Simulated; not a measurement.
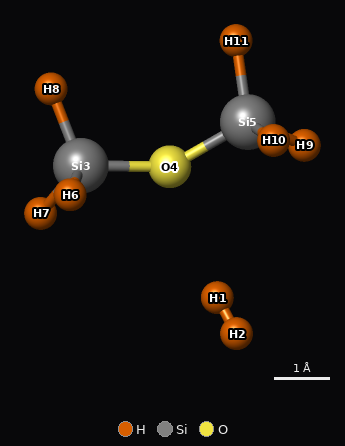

**Figure 1.** The input geometry (ball-and-stick view, seen on its broad side; atoms are numbered from 1 in the order of the input). Bond lengths as drawn: H–H 0.77 Å, H–Si 1.50 to 1.51 Å and O–Si 1.68 Å.

# Si₂H₈O: geometry relaxation (part 1 of 2)

The run: geometry relaxation of Si₂H₈O, SMILES [H][H].[SiH3]O[SiH3]. Method and program: RKS PBE0-D4/def2-TZVP.

Figures and captions count atoms from 1; the log counts them from 0 in places.

### Output
```
Functional definition: PBE0
  name "PBE0"
  cite "Adamo & Barone, J. Chem. Phys. 110, 6158 (1999) doi:10.1063/1.478522"
  cite "Perdew, Burke & Ernzerhof, Phys. Rev. Lett. 77, 3865 (1996) doi:10.1103/PhysRevLett.77.3865"
  parent pbe
  parameter a = 0.25
  parameter kappa = 0.804
  parameter beta = 0.06672455060314922
  exchange = (1 - a)*pbe_x(kappa = kappa, mu = beta*pi^2/3) + a*exact_x
  correlation = pbe_c(beta = beta)
1039 factors; their error is unknown
mean field evaluation 1: about -17921.8460 eV, gradient 5.1e1 eV
mean field evaluation 2: about -17911.0161 eV, gradient 9.1e1 eV
mean field evaluation 4: about -17925.9329 eV, gradient 8.0e-1 eV
mean field evaluation 8: about -17926.0039 eV, gradient 1.2e-1 eV
mean field -17926.00392319 eV, -658.7684934953 hartree, gradient 5.2e-5 eV, S^2 0.000000; 0 other end points of the search recorded, 0 dependent functions left out
the calculation of the forces begins
reference -17926.00396129 eV, -658.7684948954 hartree; 22, 22 occupied and 131, 131 virtual orbitals, 1039 factors
relax step   1: F+E_penalty+E_count = -17926.16521037 eV  Δ(F+E_penalty+E_count) = +0.000e0 eV  max|allowed force component| = 7.464e-1 eV/Å  Δτ_max = 0.0000 Å  (24 SCF iters, accepted)
these checks for a lower state are left out or cut short: starts, cluster_reference, orbital_swaps, neighbouring_geometries, increment
1039 factors; their error is unknown
mean field evaluation 16: about -17925.9916 eV, gradient 2.0e0 eV
mean field -17926.06915549 eV, -658.7708907382 hartree, gradient 9.7e-6 eV, S^2 0.000000; 0 other end points of the search recorded, 0 dependent functions left out
[... from here on the field's lines of each further geometry are left out, up to the last ...]
relax step   2: F+E_penalty+E_count = -17926.22876223 eV  Δ(F+E_penalty+E_count) = -6.355e-2 eV  max|allowed force component| = 6.156e-1 eV/Å  Δτ_max = 0.1516 Å  (28 SCF iters, accepted)
relax step   3: F+E_penalty+E_count = -17926.24368892 eV  Δ(F+E_penalty+E_count) = -1.493e-2 eV  max|allowed force component| = 7.039e-2 eV/Å  Δτ_max = 0.0187 Å  (28 SCF iters, accepted)
relax step   4: F+E_penalty+E_count = -17926.24422767 eV  Δ(F+E_penalty+E_count) = -5.387e-4 eV  max|allowed force component| = 4.706e-2 eV/Å  Δτ_max = 0.0102 Å  (23 SCF iters, accepted)
relax step   5: F+E_penalty+E_count = -17926.24681720 eV  Δ(F+E_penalty+E_count) = -2.590e-3 eV  max|allowed force component| = 1.225e-2 eV/Å  Δτ_max = 0.0590 Å  (27 SCF iters, accepted)
relax step   6: F+E_penalty+E_count = -17926.24715198 eV  Δ(F+E_penalty+E_count) = -3.348e-4 eV  max|allowed force component| = 1.936e-2 eV/Å  Δτ_max = 0.0333 Å  (27 SCF iters, accepted)
relax step   7: F+E_penalty+E_count = -17926.24700207 eV  Δ(F+E_penalty+E_count) = +1.499e-4 eV  max|allowed force component| = 3.951e-2 eV/Å  Δτ_max = 0.0161 Å  (27 SCF iters, rejected (line search))
relax step   8: F+E_penalty+E_count = -17926.24724939 eV  Δ(F+E_penalty+E_count) = -9.742e-5 eV  max|allowed force component| = 1.719e-3 eV/Å  Δτ_max = 0.0080 Å  (22 SCF iters, accepted)
relax step   9: F+E_penalty+E_count = -17926.24726534 eV  Δ(F+E_penalty+E_count) = -1.594e-5 eV  max|allowed force component| = 4.100e-3 eV/Å  Δτ_max = 0.0053 Å  (22 SCF iters, accepted)
relax step  10: F+E_penalty+E_count = -17926.24728953 eV  Δ(F+E_penalty+E_count) = -2.419e-5 eV  max|allowed force component| = 1.051e-2 eV/Å  Δτ_max = 0.0134 Å  (27 SCF iters, accepted)
relax step  11: F+E_penalty+E_count = -17926.24732867 eV  Δ(F+E_penalty+E_count) = -3.914e-5 eV  max|allowed force component| = 8.452e-3 eV/Å  Δτ_max = 0.0163 Å  (27 SCF iters, accepted)
relax step  12: F+E_penalty+E_count = -17926.24740909 eV  Δ(F+E_penalty+E_count) = -8.042e-5 eV  max|allowed force component| = 2.342e-2 eV/Å  Δτ_max = 0.0500 Å  (26 SCF iters, accepted)
relax step  13: F+E_penalty+E_count = -17926.24746751 eV  Δ(F+E_penalty+E_count) = -5.843e-5 eV  max|allowed force component| = 2.347e-2 eV/Å  Δτ_max = 0.0069 Å  (27 SCF iters, accepted)
relax step  14: F+E_penalty+E_count = -17926.24756349 eV  Δ(F+E_penalty+E_count) = -9.597e-5 eV  max|allowed force component| = 2.806e-2 eV/Å  Δτ_max = 0.0368 Å  (26 SCF iters, accepted)
relax step  15: F+E_penalty+E_count = -17926.24761876 eV  Δ(F+E_penalty+E_count) = -5.528e-5 eV  max|allowed force component| = 3.281e-2 eV/Å  Δτ_max = 0.0265 Å  (27 SCF iters, accepted)
relax step  16: F+E_penalty+E_count = -17926.24772564 eV  Δ(F+E_penalty+E_count) = -1.069e-4 eV  max|allowed force component| = 4.100e-2 eV/Å  Δτ_max = 0.0457 Å  (26 SCF iters, accepted)
relax step  17: F+E_penalty+E_count = -17926.24780196 eV  Δ(F+E_penalty+E_count) = -7.632e-5 eV  max|allowed force component| = 4.197e-2 eV/Å  Δτ_max = 0.0385 Å  (26 SCF iters, accepted)
relax step  18: F+E_penalty+E_count = -17926.24795617 eV  Δ(F+E_penalty+E_count) = -1.542e-4 eV  max|allowed force component| = 4.573e-2 eV/Å  Δτ_max = 0.0208 Å  (26 SCF iters, accepted)
relax step  19: F+E_penalty+E_count = -17926.24816515 eV  Δ(F+E_penalty+E_count) = -2.090e-4 eV  max|allowed force component| = 4.438e-2 eV/Å  Δτ_max = 0.0423 Å  (26 SCF iters, accepted)
relax step  20: F+E_penalty+E_count = -17926.24833539 eV  Δ(F+E_penalty+E_count) = -1.702e-4 eV  max|allowed force component| = 6.792e-2 eV/Å  Δτ_max = 0.0671 Å  (25 SCF iters, accepted)
relax step  21: F+E_penalty+E_count = -17926.24844111 eV  Δ(F+E_penalty+E_count) = -1.057e-4 eV  max|allowed force component| = 7.519e-2 eV/Å  Δτ_max = 0.0413 Å  (26 SCF iters, accepted)
relax step  22: F+E_penalty+E_count = -17926.24860535 eV  Δ(F+E_penalty+E_count) = -1.642e-4 eV  max|allowed force component| = 7.058e-2 eV/Å  Δτ_max = 0.0413 Å  (26 SCF iters, accepted)
relax step  23: F+E_penalty+E_count = -17926.24885249 eV  Δ(F+E_penalty+E_count) = -2.471e-4 eV  max|allowed force component| = 7.728e-2 eV/Å  Δτ_max = 0.0843 Å  (27 SCF iters, accepted)
relax step  24: F+E_penalty+E_count = -17926.24902641 eV  Δ(F+E_penalty+E_count) = -1.739e-4 eV  max|allowed force component| = 6.955e-2 eV/Å  Δτ_max = 0.0349 Å  (27 SCF iters, accepted)
relax step  25: F+E_penalty+E_count = -17926.24927758 eV  Δ(F+E_penalty+E_count) = -2.512e-4 eV  max|allowed force component| = 3.697e-2 eV/Å  Δτ_max = 0.0512 Å  (26 SCF iters, accepted)
relax step  26: F+E_penalty+E_count = -17926.24944700 eV  Δ(F+E_penalty+E_count) = -1.694e-4 eV  max|allowed force component| = 3.977e-2 eV/Å  Δτ_max = 0.0829 Å  (27 SCF iters, accepted)
relax step  27: F+E_penalty+E_count = -17926.24956682 eV  Δ(F+E_penalty+E_count) = -1.198e-4 eV  max|allowed force component| = 3.830e-2 eV/Å  Δτ_max = 0.0102 Å  (22 SCF iters, accepted)
relax step  28: F+E_penalty+E_count = -17926.24972892 eV  Δ(F+E_penalty+E_count) = -1.621e-4 eV  max|allowed force component| = 2.219e-2 eV/Å  Δτ_max = 0.0242 Å  (27 SCF iters, accepted)
relax step  29: F+E_penalty+E_count = -17926.24993021 eV  Δ(F+E_penalty+E_count) = -2.013e-4 eV  max|allowed force component| = 2.121e-2 eV/Å  Δτ_max = 0.0659 Å  (27 SCF iters, accepted)
relax step  30: F+E_penalty+E_count = -17926.24919786 eV  Δ(F+E_penalty+E_count) = +7.323e-4 eV  max|allowed force component| = 1.028e-1 eV/Å  Δτ_max = 0.1365 Å  (26 SCF iters, rejected (line search))
relax step  31: F+E_penalty+E_count = -17926.25008655 eV  Δ(F+E_penalty+E_count) = -1.563e-4 eV  max|allowed force component| = 1.518e-2 eV/Å  Δτ_max = 0.0443 Å  (27 SCF iters, accepted)
relax step  32: F+E_penalty+E_count = -17926.25006167 eV  Δ(F+E_penalty+E_count) = +2.488e-5 eV  max|allowed force component| = 5.258e-2 eV/Å  Δτ_max = 0.0977 Å  (27 SCF iters, rejected (line search))
relax step  33: F+E_penalty+E_count = -17926.25022871 eV  Δ(F+E_penalty+E_count) = -1.422e-4 eV  max|allowed force component| = 1.521e-2 eV/Å  Δτ_max = 0.0474 Å  (27 SCF iters, accepted)
relax step  34: F+E_penalty+E_count = -17926.25032126 eV  Δ(F+E_penalty+E_count) = -9.254e-5 eV  max|allowed force component| = 2.123e-2 eV/Å  Δτ_max = 0.0480 Å  (27 SCF iters, accepted)
relax step  35: F+E_penalty+E_count = -17926.25036038 eV  Δ(F+E_penalty+E_count) = -3.913e-5 eV  max|allowed force component| = 2.024e-2 eV/Å  Δτ_max = 0.0182 Å  (28 SCF iters, accepted)
relax step  36: F+E_penalty+E_count = -17926.25044483 eV  Δ(F+E_penalty+E_count) = -8.444e-5 eV  max|allowed force component| = 2.108e-2 eV/Å  Δτ_max = 0.0445 Å  (27 SCF iters, accepted)
relax step  37: F+E_penalty+E_count = -17926.25049941 eV  Δ(F+E_penalty+E_count) = -5.458e-5 eV  max|allowed force component| = 1.969e-2 eV/Å  Δτ_max = 0.0278 Å  (27 SCF iters, accepted)
relax step  38: F+E_penalty+E_count = -17926.25056813 eV  Δ(F+E_penalty+E_count) = -6.872e-5 eV  max|allowed force component| = 1.738e-2 eV/Å  Δτ_max = 0.0316 Å  (27 SCF iters, accepted)
relax step  39: F+E_penalty+E_count = -17926.25063180 eV  Δ(F+E_penalty+E_count) = -6.367e-5 eV  max|allowed force component| = 1.712e-2 eV/Å  Δτ_max = 0.0367 Å  (27 SCF iters, accepted)
relax step  40: F+E_penalty+E_count = -17926.25067213 eV  Δ(F+E_penalty+E_count) = -4.033e-5 eV  max|allowed force component| = 1.744e-2 eV/Å  Δτ_max = 0.0304 Å  (27 SCF iters, accepted)
relax step  41: F+E_penalty+E_count = -17926.25069827 eV  Δ(F+E_penalty+E_count) = -2.614e-5 eV  max|allowed force component| = 1.786e-2 eV/Å  Δτ_max = 0.0312 Å  (27 SCF iters, accepted)
relax step  42: F+E_penalty+E_count = -17926.25072579 eV  Δ(F+E_penalty+E_count) = -2.751e-5 eV  max|allowed force component| = 1.437e-2 eV/Å  Δτ_max = 0.0186 Å  (28 SCF iters, accepted)
relax step  43: F+E_penalty+E_count = -17926.25074585 eV  Δ(F+E_penalty+E_count) = -2.006e-5 eV  max|allowed force component| = 4.515e-3 eV/Å  Δτ_max = 0.0184 Å  (28 SCF iters, accepted)
the calculation of the forces begins
reference -17926.09178133 eV, -658.7717222224 hartree; 22, 22 occupied and 131, 131 virtual orbitals, 1039 factors
relax step  44: F+E_penalty+E_count = -17926.25076141 eV  Δ(F+E_penalty+E_count) = -1.556e-5 eV  max|allowed force component| = 2.948e-3 eV/Å  Δτ_max = 0.0226 Å  (27 SCF iters, accepted)
1039 factors; their error is unknown
mean field evaluation 320: about -17926.0216 eV, gradient 1.4e-1 eV
```

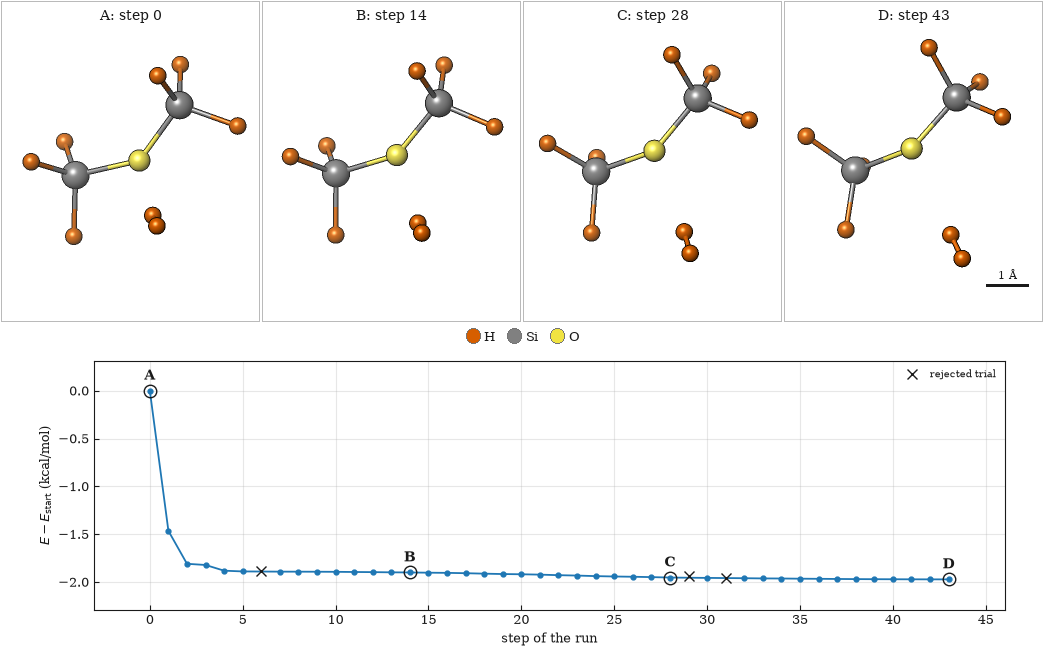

**Figure 2.** Frames of the relaxation (ball-and-stick view, seen at a tilt) above the curves, on which the letters mark them (the first geometry is step 0 here and step 1 in the log).

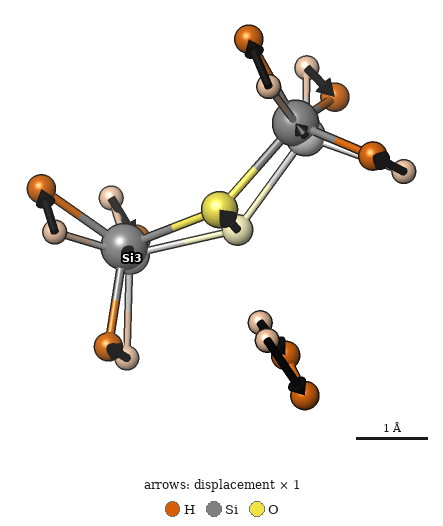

**Figure 3.** Start (faint) and end (solid) with the displacements as black arrows, at true length (ball-and-stick view, seen at a tilt). The two geometries are laid on each other by the best rigid fit. The atom that moves furthest after the best rigid fit is H2 (1.17 Å). By element the largest moves are H 1.17 Å, O 0.50 Å, Si 0.25 Å. Among the contacts that change: O4–Si5 1.678 → 1.636 Å, H1–H2 0.770 → 0.747 Å, Si3–H6 1.506 → 1.486 Å, Si3–H7 1.500 → 1.482 Å. Among the angles that change: Si3–O4–Si5 139.9° → 145.9°. The energy falls by 1.97 kcal/mol in 43 geometry steps. Largest force component: 0.75 eV/Å at the start, 0.0029 eV/Å at the end. The line search rejected the trial steps at points 6, 29, 31 (counted from 0) and went back. (Atoms are counted from 1 in the order of the input.)

Run time: the PBE0-D4/def2-TZVP relaxation behind this (11 atoms in its input) took 70 s (wall time) on 4 threads of Arm Neoverse V1. Launch command: `dft run in.yaml --threads 4 --pin off --events-out ev --progress --plain --max-ram 9574MiB`. The host was shared, so the time is rough. The program was a development build.
